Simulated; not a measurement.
# How the atoms sit in H₂

H₂ in the tetragonal space group I4/mmm, a = 3.508 Å and c = 4.373 Å. Cell and atoms were relaxed with PBEsol.

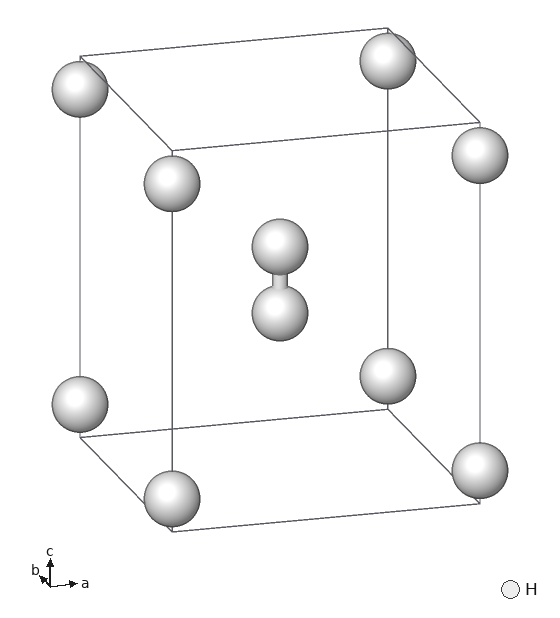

The picture shows more atoms than one cell owns: a corner is shared by eight cells, an edge by four and a face by two. That gives:

```
element       place  drawn  share of each  atoms
      H  on an edge      8            1/4      2
      H      inside      2              1      2
```

So the cell holds 4 H.

Its volume is 53.81 Å³ and the atoms in it weigh 4.03 u, so the density is 4.03 × 1.6605 / 53.81 = 0.12 g/cm³.

The run says nothing on whether this crystal structure is the stable one.

Run time: 1.9 s on 2 threads of Arm Neoverse N1, shared host (cell relaxation, PBEsol, H, 2 atoms, k-mesh 10×10×10, cutoff 420 eV).
